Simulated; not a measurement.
**Charge state 0 of H_O in K2MoO4 (C2/m)**

Aim: the structure, spin and electronic states of H_O in K2MoO4 (C2/m) with charge 0. The model is a cell of 56 host atoms with 1 O taken out and 1 H put in.

Method: plane-wave PAW DFT, PBEsol; relaxation and single points of a defect supercell.

**1. Starting point**

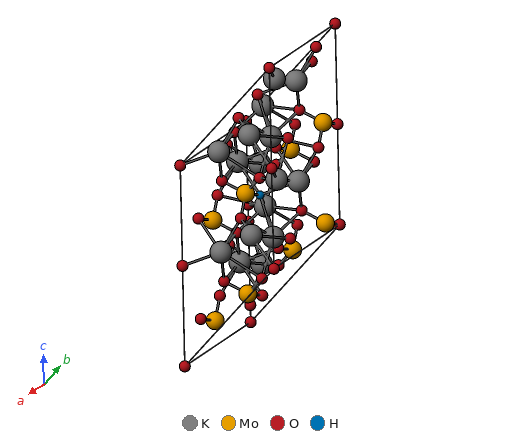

The starting structure, seen slightly off an axis (potassium grey, molybdenum orange, oxygen red, hydrogen blue). Bonds to atoms that aren't drawn are left out. Some periodic images of atoms are drawn too.

The cell holds 56 atoms: 16 K, 8 Mo, 31 O and 1 H. Cell: a = 9.638 Å, b = 11.282 Å, c = 13.703 Å, α = 44.1°, β = 91.4°, γ = 81.4°. It derives from K2MoO4 (space group C2/m). Nearest the centre at fractional (0.347, 0.728, 0.414): H29 at 0.00 Å, Mo23 at 1.77 Å, K9 at 2.75 Å, K1 at 2.76 Å, O55 at 2.87 Å, K5 at 2.87 Å, O36 at 2.89 Å, O43 at 2.90 Å.

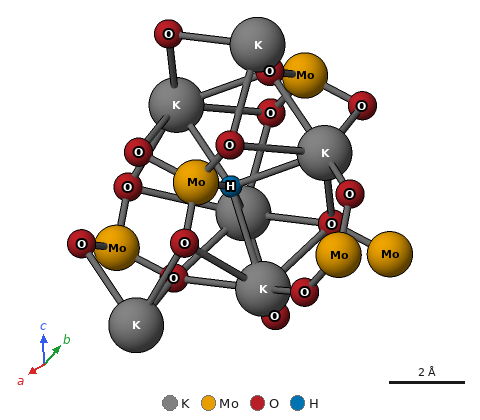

The atoms within 5 Å of the centre.

Screening for the image-charge correction: ε∞ = (2.71, 2.75, 2.72), ε0 = principal values (5.40, 6.49, 13.84), from a response run on this crystal (DFPT, PBEsol) at that run's own cell.

The cell's shortest repeat is 9.6 Å.

Spin is on, and the cell's moment is fixed at 1 μB.

**2. Relaxation, PBEsol**

Each atom starts 0.05 Å or so off its site in a random direction. Forces are taken at one point at (¼, ¼, ¼). The electron count is odd, so at least one spin is unpaired; this run locks the moment at 1 μB.

q0_M1.relax/input.yaml reads:

```yaml
crystal:
  lattice:
    - [-3.24276049, 6.0559037, 6.76040207]
    - [9.04886798, 0.0, 6.73828767]
    - [12.29162847, 6.0559037, -0.0221144]
  atoms:
    - { symbol: K, position: [0.13761593, 0.62723073, 0.36238407] }
    - { symbol: K, position: [0.13761593, 0.62723073, 0.86238407] }
    - { symbol: K, position: [0.63761593, 0.12723073, 0.36238407] }
    - { symbol: K, position: [0.63761593, 0.12723073, 0.86238407] }
    - { symbol: K, position: [0.36238407, 0.87276927, 0.13761593] }
    - { symbol: K, position: [0.36238407, 0.87276927, 0.63761593] }
    - { symbol: K, position: [0.86238407, 0.37276927, 0.13761593] }
    - { symbol: K, position: [0.86238407, 0.37276927, 0.63761593] }
    - { symbol: K, position: [0.20372179, 0.04731594, 0.29627821] }
    - { symbol: K, position: [0.20372179, 0.04731594, 0.79627821] }
    - { symbol: K, position: [0.70372179, 0.54731594, 0.29627821] }
    - { symbol: K, position: [0.70372179, 0.54731594, 0.79627821] }
    - { symbol: K, position: [0.29627821, 0.45268406, 0.20372179] }
    - { symbol: K, position: [0.29627821, 0.45268406, 0.70372179] }
    - { symbol: K, position: [0.79627821, 0.95268406, 0.20372179] }
    - { symbol: K, position: [0.79627821, 0.95268406, 0.70372179] }
    - { symbol: Mo, position: [0.47504714, 0.29941831, 0.02495286] }
    - { symbol: Mo, position: [0.47504714, 0.29941831, 0.52495286] }
    - { symbol: Mo, position: [0.97504714, 0.79941831, 0.02495286] }
    - { symbol: Mo, position: [0.97504714, 0.79941831, 0.52495286] }
    - { symbol: Mo, position: [0.02495286, 0.20058169, 0.47504714] }
    - { symbol: Mo, position: [0.02495286, 0.20058169, 0.97504714] }
    - { symbol: Mo, position: [0.52495286, 0.70058169, 0.47504714] }
    - { symbol: Mo, position: [0.52495286, 0.70058169, 0.97504714] }
    - { symbol: O, position: [0.41436176, 0.51096924, 0.34694589] }
    - { symbol: O, position: [0.41436176, 0.51096924, 0.84694589] }
    - { symbol: O, position: [0.91436176, 0.01096924, 0.34694589] }
    - { symbol: O, position: [0.91436176, 0.01096924, 0.84694589] }
    - { symbol: H, position: [0.34694589, 0.72772311, 0.41436176] }
    - { symbol: O, position: [0.34694589, 0.72772311, 0.91436176] }
    - { symbol: O, position: [0.84694589, 0.22772311, 0.41436176] }
    - { symbol: O, position: [0.84694589, 0.22772311, 0.91436176] }
    - { symbol: O, position: [0.08563824, 0.98903076, 0.15305411] }
    - { symbol: O, position: [0.08563824, 0.98903076, 0.65305411] }
    - { symbol: O, position: [0.58563824, 0.48903076, 0.15305411] }
    - { symbol: O, position: [0.58563824, 0.48903076, 0.65305411] }
    - { symbol: O, position: [0.15305411, 0.77227689, 0.08563824] }
    - { symbol: O, position: [0.15305411, 0.77227689, 0.58563824] }
    - { symbol: O, position: [0.65305411, 0.27227689, 0.08563824] }
    - { symbol: O, position: [0.65305411, 0.27227689, 0.58563824] }
    - { symbol: O, position: [0.13656592, 0.22467252, 0.36343408] }
    - { symbol: O, position: [0.13656592, 0.22467252, 0.86343408] }
    - { symbol: O, position: [0.63656592, 0.72467252, 0.36343408] }
    - { symbol: O, position: [0.63656592, 0.72467252, 0.86343408] }
    - { symbol: O, position: [0.36343408, 0.27532748, 0.13656592] }
    - { symbol: O, position: [0.36343408, 0.27532748, 0.63656592] }
    - { symbol: O, position: [0.86343408, 0.77532748, 0.13656592] }
    - { symbol: O, position: [0.86343408, 0.77532748, 0.63656592] }
    - { symbol: O, position: [0.47534799, 0.14239928, 0.02465201] }
    - { symbol: O, position: [0.47534799, 0.14239928, 0.52465201] }
    - { symbol: O, position: [0.97534799, 0.64239928, 0.02465201] }
    - { symbol: O, position: [0.97534799, 0.64239928, 0.52465201] }
    - { symbol: O, position: [0.02465201, 0.35760072, 0.47534799] }
    - { symbol: O, position: [0.02465201, 0.35760072, 0.97534799] }
    - { symbol: O, position: [0.52465201, 0.85760072, 0.47534799] }
    - { symbol: O, position: [0.52465201, 0.85760072, 0.97534799] }
  host:
    repeats: [1, 1, 1]
    atoms:
      - { symbol: K, position: [0.13761593, 0.62723073, 0.36238407] }
      - { symbol: K, position: [0.13761593, 0.62723073, 0.86238407] }
      # ... 54 more atoms of the perfect host
basis:
  ecutwfc: 420
  xc_grid: 2
hamiltonian:
  xc: pbesol
kpoints:
  mp_grid: { grid: [1, 1, 1], shift: [0.25, 0.25, 0.25] }
magnetization:
  spin_polarized: true
  initial_magnetization: 1
  spin_locking: { lock_magnetization: hard }
scf:
  occupations: { method: fixed }
  max_iter: 60
output:
  forces: true
  charged_corrections:
    epsilon: [2.71, 2.75, 2.72]
    static_epsilon: [[6.43, 0.0, -0.24], [0.0, 13.84, 0.0], [-0.24, 0.0, 5.46]]
    defect_position: [0.346946, 0.727723, 0.414362]
relax:
  f_tol: 0.02
  max_steps: 80
  random_displacement: { amplitude: 0.05, seed: 4031 }
checkpoint:
  write: "../q0_M1.relax.run"
  compress: false
  write_wavefunctions: true
  write_every: 100000
```

Started as:

```console
dft run input.yaml --threads 4 --pin off --max-ram 7536MiB --backend cpu --events-out ev --progress --plain --runs-dir out
```

Numbers of over 12 decimals in the logs are rounded to 6 here.

The program printed:

```text
[... repeated set-up lines and file paths are left out, and long positions are rounded to six places ...]
Engine: dft, aarch64-unknown-linux-gnu
Pseudopotentials: kind: paw
Pseudopotential: K, paw, valence charge 9, recommended cutoff 420 eV (normal), K.paw
Pseudopotential: Mo, paw, valence charge 14, recommended cutoff 420 eV (normal), Mo.paw
Pseudopotential: O, paw, valence charge 6, recommended cutoff 420 eV (normal), O.paw
Pseudopotential: H, paw, valence charge 1, recommended cutoff 420 eV (normal), H.paw
Functional definition: PBEsol
  exchange = pbesol_x
  correlation = pbesol_c
Crystal: 56 atoms, lattice volume = 1005.578 Å³
Basis set: ecut = 420 eV, 19613 PW (Γ), exchange–correlation on 144×160×192 points (8 copies of the dense FFT grid, shifted against one another)
Bands: 278, of which v1, the nominal top of the filled ones, is band 222 counted from 1 (221 counted from 0)
Symmetry: 1 space group operations
k-points: 1
Non-local potential: K, projectors of the file, l = 0: 3, l = 1: 2, l = 2: 2
Non-local potential: Mo, projectors of the file, l = 0: 3, l = 1: 2, l = 2: 2, l = 3: 1
Non-local potential: O, projectors of the file, l = 0: 2, l = 1: 2, l = 2: 1
Non-local potential: H, projectors of the file, l = 0: 2, l = 1: 1
PAW form: soft (Blöchl's): semilocal exchange-correlation on the pseudo side does not see the compensation charge
PAW frozen core: K, regenerated for the run's functional, and the local potential with it (the file was generated under x = pbe(κ = 0.804, μ = 0.219515), c = pbe(β = 0.066725))
PAW frozen core: Mo, regenerated for the run's functional, and the local potential with it (the file was generated under x = pbe(κ = 0.804, μ = 0.219515), c = pbe(β = 0.066725))
PAW frozen core: O, regenerated for the run's functional, and the local potential with it (the file was generated under x = pbe(κ = 0.804, μ = 0.219515), c = pbe(β = 0.066725))
PAW one-centre angular grid: K, 110 points (default); XC on 64 Gauss nodes
PAW one-centre angular grid: Mo, 590 points (default); XC on 64 Gauss nodes
PAW one-centre angular grid: O, 110 points (default); XC on 64 Gauss nodes
PAW one-centre angular grid: H, 110 points (default); XC on 64 Gauss nodes
Initial density: superposition of atomic densities (chi_scale 0.1, normalization cell, long waves kept (reshape's long-wave potential 0.25 eV rms))
Starting moments: Σ|m| = 1 μB on 56 of 56 sites
Initial wavefunctions: pseudopotential atomic-orbital guess
Functional: x = pbesol(κ = 0.804, μ = 0.123457), c = pbesol(β = 0.046)
SCF iter   1: F=—  HF=-80931.453731 eV  |F-HF|=—  |Δ(HF+E_count)|=         —  Δρ=4.94e-2 (↑4.88e-2 ↓4.94e-2)  dr2=2.18e2  dr2_m=6.47e-2  M=1.000 μB ∫|m|=1.068 μB  β_m=0.30  ethr=3.10e-3  ⟨swp⟩=5.0  Hψ=1628  notcnv=0  defer=106
preconditioner: auto → Resta (q_TF=auto, 2.380 Å⁻¹)  ε∞=3.3  [insulator: Δε(μ)=0.217 eV  Ē_g=14.238 eV  n_scr=232 (ndim 8)  ℏωp=21.8 eV  f_vac=0.002  ε∞_Penn≈3.3]
spin=Collinear: Resta preconditioning applied to the charge; magnetization (m = ρ↑ − ρ↓) channel mixes plain (no charge-response kernel on spin).
SCF iter   2: F=—  HF=-80886.719473 eV  |F-HF|=—  |Δ(HF+E_count)|=    4.47e1  Δρ=2.52e-2 (↑2.51e-2 ↓2.52e-2)  dr2=4.72e1  dr2_m=1.38e-1  M=1.000 μB ∫|m|=1.069 μB  β_m=0.40  ethr=3.10e-3  ⟨swp⟩=4.0  Hψ=1054  notcnv=0  defer=107
SCF iter   3: F=—  HF=-80874.114448 eV  |F-HF|=—  |Δ(HF+E_count)|=    1.26e1  Δρ=1.22e-2 (↑1.22e-2 ↓1.04e-2)  dr2=5.82e0  dr2_m=1.39e-1  M=1.000 μB ∫|m|=1.051 μB  β_m=0.50  ethr=3.10e-3  ⟨swp⟩=4.0  Hψ=1447  notcnv=0  defer=109
SCF iter   4: F=—  HF=-80872.798820 eV  |F-HF|=—  |Δ(HF+E_count)|=    1.32e0  Δρ=7.94e-3 (↑7.94e-3 ↓6.24e-3)  dr2=2.26e0  dr2_m=4.41e-2  M=1.000 μB ∫|m|=1.078 μB  β_m=0.51  ethr=1.31e-3  ⟨swp⟩=3.5  Hψ=943  notcnv=0  defer=108
SCF iter   5: F=—  HF=-80872.543941 eV  |F-HF|=—  |Δ(HF+E_count)|=   2.55e-1  Δρ=5.27e-3 (↑5.27e-3 ↓3.74e-3)  dr2=8.00e-1  dr2_m=2.88e-2  M=1.000 μB ∫|m|=1.073 μB  β_m=0.51  ethr=5.10e-4  ⟨swp⟩=4.0  Hψ=878  notcnv=0  defer=111
SCF iter   6: F=—  HF=-80872.481726 eV  |F-HF|=—  |Δ(HF+E_count)|=   6.22e-2  Δρ=1.59e-3 (↑1.59e-3 ↓1.49e-3)  dr2=1.01e-1  dr2_m=1.92e-3  M=1.000 μB ∫|m|=1.076 μB  β_m=0.55  ethr=1.81e-4  ⟨swp⟩=5.0  Hψ=923  notcnv=0  defer=109
SCF iter   7: F=—  HF=-80872.498643 eV  |F-HF|=—  |Δ(HF+E_count)|=   1.69e-2  Δρ=1.25e-3 (↑1.25e-3 ↓8.16e-4)  dr2=3.82e-2  dr2_m=1.85e-3  M=1.000 μB ∫|m|=1.080 μB  β_m=0.52  ethr=2.28e-5  ⟨swp⟩=5.0  Hψ=924  notcnv=0  defer=109
SCF iter   8: F=—  HF=-80872.504460 eV  |F-HF|=—  |Δ(HF+E_count)|=   5.82e-3  Δρ=3.14e-4 (↑3.14e-4 ↓2.70e-4)  dr2=2.63e-3  dr2_m=1.07e-4  M=1.000 μB ∫|m|=1.081 μB  β_m=0.63  ethr=8.62e-6  ⟨swp⟩=5.0  Hψ=846  notcnv=0  defer=109
SCF iter   9: F=—  HF=-80872.508066 eV  |F-HF|=—  |Δ(HF+E_count)|=   3.61e-3  Δρ=1.81e-4 (↑1.81e-4 ↓1.44e-4)  dr2=9.78e-4  dr2_m=4.40e-5  M=1.000 μB ∫|m|=1.082 μB  β_m=0.67  ethr=5.94e-7  ⟨swp⟩=2.0  Hψ=918  notcnv=0  defer=109
SCF iter  10: F=—  HF=-80872.508604 eV  |F-HF|=—  |Δ(HF+E_count)|=   5.38e-4  Δρ=1.23e-4 (↑1.23e-4 ↓1.06e-4)  dr2=5.35e-4  dr2_m=6.65e-6  M=1.000 μB ∫|m|=1.082 μB  β_m=0.57  ethr=2.21e-7  ⟨swp⟩=3.0  Hψ=821  notcnv=0  defer=109
SCF iter  11: F=—  HF=-80872.508634 eV  |F-HF|=—  |Δ(HF+E_count)|=   3.00e-5  Δρ=5.77e-5 (↑5.77e-5 ↓3.61e-5)  dr2=8.23e-5  dr2_m=5.35e-6  M=1.000 μB ∫|m|=1.082 μB  β_m=0.56  ethr=1.21e-7  ⟨swp⟩=3.0  Hψ=778  notcnv=0  defer=109
SCF iter  12: F=—  HF=-80872.508664 eV  |F-HF|=—  |Δ(HF+E_count)|=   2.99e-5  Δρ=2.86e-5 (↑2.86e-5 ↓1.43e-5)  dr2=1.16e-5  dr2_m=1.74e-6  M=1.000 μB ∫|m|=1.082 μB  β_m=0.77  ethr=1.86e-8  ⟨swp⟩=2.0  Hψ=811  notcnv=0  defer=109
SCF iter  13: F=—  HF=-80872.508672 eV  |F-HF|=—  |Δ(HF+E_count)|=   8.74e-6  Δρ=1.08e-5 (↑1.08e-5 ↓7.24e-6)  dr2=2.50e-6  dr2_m=1.90e-7  M=1.000 μB ∫|m|=1.082 μB  β_m=0.81  ethr=2.26e-9  ⟨swp⟩=4.0  Hψ=1440  notcnv=0
SCF iter  14: F=—  HF=-80872.508673 eV  |F-HF|=—  |Δ(HF+E_count)|=   5.57e-7  Δρ=1.02e-5 (↑1.02e-5 ↓7.74e-6)  dr2=3.07e-6  dr2_m=1.08e-7  M=1.000 μB ∫|m|=1.082 μB  β_m=0.66  ethr=5.63e-10  ⟨swp⟩=3.0  Hψ=1294  notcnv=0
SCF iter  15: F=-80872.508673 eV  HF=-80872.508672 eV  |F-HF|=3.80e-8  |Δ(HF+E_count)|=   3.66e-7  Δρ=1.89e-6 (↑1.84e-6 ↓1.89e-6)  dr2=1.47e-7  dr2_m=3.04e-9  M=1.000 μB ∫|m|=1.082 μB  ethr=5.63e-10  ⟨swp⟩=3.0  Hψ=1237  notcnv=0
SCF 1 converged in 15 iterations: F = -80872.508673 eV  dr2 = 1.47e-7
  greatest PAW one-centre occupation: 0.999 electrons in one spin orbital (limit 2), on the Mo atom at site 16 (counted from 0), in its partial waves of l = 0
[...]
relax step   5: F+E_penalty+E_count = -80873.80773664 eV  Δ(F+E_penalty+E_count) = -2.709e-2 eV  max|allowed force component| = 6.027e-1 eV/Å  Δτ_max = 0.0919 Å  (8 SCF iters, dr2 threshold 6.20e-5 eV, accepted)
relax step   6: F+E_penalty+E_count = -80873.82510514 eV  Δ(F+E_penalty+E_count) = -1.737e-2 eV  max|allowed force component| = 5.208e-1 eV/Å  Δτ_max = 0.0895 Å  (7 SCF iters, dr2 threshold 1.00e-4 eV, accepted)
relax step   7: F+E_penalty+E_count = -80873.83684585 eV  Δ(F+E_penalty+E_count) = -1.174e-2 eV  max|allowed force component| = 2.241e-1 eV/Å  Δτ_max = 0.0281 Å  (6 SCF iters, dr2 threshold 1.00e-4 eV, accepted)
relax step   8: F+E_penalty+E_count = -80873.84203440 eV  Δ(F+E_penalty+E_count) = -5.189e-3 eV  max|allowed force component| = 3.907e-2 eV/Å  Δτ_max = 0.0279 Å  (7 SCF iters, dr2 threshold 9.30e-6 eV, accepted)
relax step   9: F+E_penalty+E_count = -80873.83933007 eV  Δ(F+E_penalty+E_count) = +2.704e-3 eV  max|allowed force component| = 1.523e-1 eV/Å  Δτ_max = 0.0707 Å  (10 SCF iters, rejected (line search))
relax step  10: F+E_penalty+E_count = -80873.84405611 eV  Δ(F+E_penalty+E_count) = -2.022e-3 eV  max|allowed force component| = 3.355e-2 eV/Å  Δτ_max = 0.0345 Å  (9 SCF iters, accepted)
SCF iter   1: F=—  HF=-80873.844885 eV  |F-HF|=—  |Δ(HF+E_count)|=         —  Δρ=3.39e-4 (↑3.39e-4 ↓3.31e-4)  dr2=3.15e-3  dr2_m=1.23e-4  M=1.000 μB ∫|m|=1.067 μB  β_m=0.30  ethr=1.36e-5  ⟨swp⟩=5.0  Hψ=1074  notcnv=0  defer=109
SCF iter   2: F=—  HF=-80873.844509 eV  |F-HF|=—  |Δ(HF+E_count)|=   3.76e-4  Δρ=2.36e-4 (↑2.36e-4 ↓2.32e-4)  dr2=1.43e-3  dr2_m=6.51e-5  M=1.000 μB ∫|m|=1.066 μB  β_m=0.59  ethr=7.11e-7  ⟨swp⟩=1.5  Hψ=593  notcnv=0  defer=108
SCF iter   3: F=—  HF=-80873.844281 eV  |F-HF|=—  |Δ(HF+E_count)|=   2.27e-4  Δρ=1.08e-4 (↑1.08e-4 ↓1.02e-4)  dr2=4.59e-4  dr2_m=5.14e-6  M=1.000 μB ∫|m|=1.066 μB  β_m=0.51  ethr=3.23e-7  ⟨swp⟩=2.0  Hψ=868  notcnv=0  defer=94
SCF iter   4: F=—  HF=-80873.844216 eV  |F-HF|=—  |Δ(HF+E_count)|=   6.58e-5  Δρ=2.48e-5 (↑2.36e-5 ↓2.48e-5)  dr2=2.12e-5  dr2_m=4.83e-7  M=1.000 μB ∫|m|=1.066 μB  β_m=0.62  ethr=1.04e-7  ⟨swp⟩=2.0  Hψ=795  notcnv=0  defer=94
SCF iter   5: F=—  HF=-80873.844418 eV  |F-HF|=—  |Δ(HF+E_count)|=   2.02e-4  Δρ=1.18e-5 (↑1.18e-5 ↓8.95e-6)  dr2=4.43e-6  dr2_m=1.02e-7  M=1.000 μB ∫|m|=1.066 μB  β_m=0.64  ethr=4.78e-9  ⟨swp⟩=2.0  Hψ=869  notcnv=0  defer=94
SCF iter   6: F=—  HF=-80873.844419 eV  |F-HF|=—  |Δ(HF+E_count)|=   7.88e-7  Δρ=7.24e-6 (↑6.57e-6 ↓7.24e-6)  dr2=2.00e-6  dr2_m=1.05e-8  M=1.000 μB ∫|m|=1.066 μB  β_m=0.60  ethr=9.99e-10  ⟨swp⟩=2.0  Hψ=795  notcnv=0  defer=94
SCF iter   7: F=—  HF=-80873.844419 eV  |F-HF|=—  |Δ(HF+E_count)|=   1.25e-7  Δρ=1.86e-6 (↑1.86e-6 ↓1.77e-6)  dr2=1.48e-7  dr2_m=3.11e-9  M=1.000 μB ∫|m|=1.066 μB  β_m=0.69  ethr=4.52e-10  ⟨swp⟩=2.0  Hψ=792  notcnv=0  defer=94
iter 8 did not close the SCF: its close was put off for a magnetic moment that had not settled (scf_convergence_deferred on its scf_iter line)
SCF iter   8: F=-80873.844419 eV  HF=-80873.844419 eV  |F-HF|=4.81e-8  |Δ(HF+E_count)|=   1.32e-7  Δρ=1.45e-6 (↑1.45e-6 ↓1.37e-6)  dr2=8.52e-8  dr2_m=7.90e-10  M=1.000 μB ∫|m|=1.066 μB  β_m=0.57  ethr=2.26e-11  ⟨swp⟩=3.0  Hψ=1436  notcnv=0
SCF iter   9: F=-80873.844419 eV  HF=-80873.844419 eV  |F-HF|=7.07e-9  |Δ(HF+E_count)|=    0.00e0  Δρ=4.22e-7 (↑4.22e-7 ↓3.87e-7)  dr2=6.62e-9  dr2_m=1.41e-10  M=1.000 μB ∫|m|=1.066 μB  ethr=1.92e-11  ⟨swp⟩=2.0  Hψ=1362  notcnv=0
SCF 11 converged in 9 iterations: F = -80873.844419 eV  dr2 = 6.62e-9
relax step  11: F+E_penalty+E_count = -80873.84441899 eV  Δ(F+E_penalty+E_count) = -3.629e-4 eV  max|allowed force component| = 1.868e-2 eV/Å  Δτ_max = 0.0227 Å  (9 SCF iters, accepted)
NSCF: frozen V_eff on 1 k-points
the band table was solved once a step of the walk had ended and its energy, with any forces and stress, was formed, with the checks that follow a solve (2380 applications of the Hamiltonian). They found nothing against the state; [...]
SCF converged after 9 iterations
Stability checked in part: among states of this total moment the steps that led to this state did not find it unstable. No probe was made; neither looks for a lower state of another moment (fixed_total_moment; see scf.lower_state_search)
Magnetization: 1.0000 μB (222.0000 up, 221.0000 down)
Absolute magnetization: 1.0704 μB (∫|ρ↑−ρ↓|, with the PAW one-centre terms)
Spin contamination: 0.0020 ħ² per cell (⟨S²⟩ above its minimum at these occupations)
Per-site moments (μB) at R_I (Å): [(-1.551847778262261e-5, 1.091488), (9.337036779538415e-6, 1.104855), (0.000176264, 1.117138), [... 53 left out ...]
Free energy (F): -80873.844419 eV
Harris-Foulkes:  -80873.844419 eV  (|F-HF|=7.07e-9)
Internal energy: -80873.844419 eV  (E = F + TS)
E sigma→0 (E₀):  -80873.844419 eV
Fermi energy:    6.921347 (↑ 6.921347, ↓ 3.563088) eV
--- Per-component energies (eV) ---
  E_band       = -4236.091133
  E_kinetic    = 12983.655047
  E_local      = -36050.425373  (includes V_loc(G=0)·N_el)
  E_nonlocal   = 2858.615964
  E_hartree    = 13014.107046
  E_xc         = -5847.725125
  E_vxc        = -7334.566400  (∫ρ·V_xc dr)
  E_paw        = -42048.097917  (= ΣΔE_a)
  E_vpaw       = -2721.658598  (= ΣTr[D̂ρ^β])
  E_aug_tail   = 0.074930  (compensation charges beyond the density's cutoff)
  E_ewald      = -25788.543474
  E_core_change = 4.494482  (= ΣΔE_core)
  E_smearing   = -0.000000  (= −TS)
  E_closure    = 0.000000  (closes the sum)
  Σ components = -80873.844419   (vs F -80873.844419, Δ=0.00e0)
--- Forces (eV/Å), atoms counted from 1 ---
  atom   1  K      0.00328366     0.00485414     0.00373119
  atom   2  K     -0.00032813     0.00073504     0.00084147
  [... 2 atoms left out ...]
  atom   5  K     -0.00225238    -0.00080500    -0.00062041
  [... 3 atoms left out ...]
  atom   9  K     -0.00124133     0.00081478    -0.00384440
  [... 4 atoms left out ...]
  atom  14  K      0.00041351    -0.00478165    -0.00349597
  [... 8 atoms left out ...]
  atom  23  Mo    -0.01207567     0.01867814    -0.00776884
  [... 5 atoms left out ...]
  atom  29  H      0.00452840    -0.00411108    -0.00299884
  [... 3 atoms left out ...]
  atom  33  O     -0.00172696    -0.00464349    -0.00350282
  [... 2 atoms left out ...]
  atom  36  O     -0.00006118    -0.00470919     0.00533677
  [... 6 atoms left out ...]
  atom  43  O      0.00877188     0.00258003     0.00433336
  [... 11 atoms left out ...]
  atom  55  O     -0.00190718    -0.00831159     0.00236319
  [... 1 atom left out ...]
  max |Σ_I F_I| component: 1.53e-5 eV/Å
--- Band table (eV) ---
  k-point 0 ↑: bands = ["-56.7049", "-56.6919", "-56.6854", "-56.6839", [... 270 left out ...] "11.9065", "11.9790", "12.0056", "12.0291"]
  k-point 0 ↓: bands = ["-56.7048", "-56.6918", "-56.6848", "-56.6828", [... 270 left out ...] "11.9169", "11.9886", "12.0156", "12.0410"]
--- Relaxed structure (11 steps of the walk, 10 accepted, 0 SCFs on fresh bases) ---
  F+E_penalty+E_count = -80873.84441899 eV   max|allowed force component| = 1.868e-2 eV/Å
  atoms:
    - { symbol: K, position: [0.128468, 0.625957, 0.357490] }
    - { symbol: K, position: [0.136946, 0.625808, 0.861902] }
    [... 2 atoms left out ...]
    - { symbol: K, position: [0.368670, 0.876090, 0.130819] }
    [... 3 atoms left out ...]
    - { symbol: K, position: [0.205494, 0.054846, 0.296269] }
    [... 4 atoms left out ...]
    - { symbol: K, position: [0.312202, 0.442331, 0.715527] }
    [... 8 atoms left out ...]
    - { symbol: Mo, position: [0.532783, 0.707438, 0.471851] }
    [... 5 atoms left out ...]
    - { symbol: H, position: [0.359143, 0.758163, 0.391959] }
    [... 3 atoms left out ...]
    - { symbol: O, position: [0.100560, 0.980929, 0.160776] }
    [... 2 atoms left out ...]
    - { symbol: O, position: [0.596908, 0.491979, 0.653794] }
    [... 6 atoms left out ...]
    - { symbol: O, position: [0.625837, 0.725035, 0.352914] }
    [... 11 atoms left out ...]
    - { symbol: O, position: [0.501506, 0.865115, 0.474157] }
    [... 1 atom left out ...]
```

Run time: 5.1 min. Hardware: 4 threads of Arm Neoverse V2, shared host; peak memory 3.2 GiB; 20 min of CPU time.

(Continued in part 2 of 2.)

[Logs are printed without paths, hosts, clocks, repeated set-up lines and the standing remarks that a program may print on its own settings, such as how far it seeks lower states.]

[Hosts, paths, dates, database ids (printed as entryN), source tags and the programs' standing remarks are cut or masked in the printed files.]

[A defect's name tells the site on which it was built; relaxed atoms can leave that site.]

[For some hosts the program warned that the k-mesh of the response run may be too coarse for force constants and the static dielectric constant; such warnings are not shown here.]
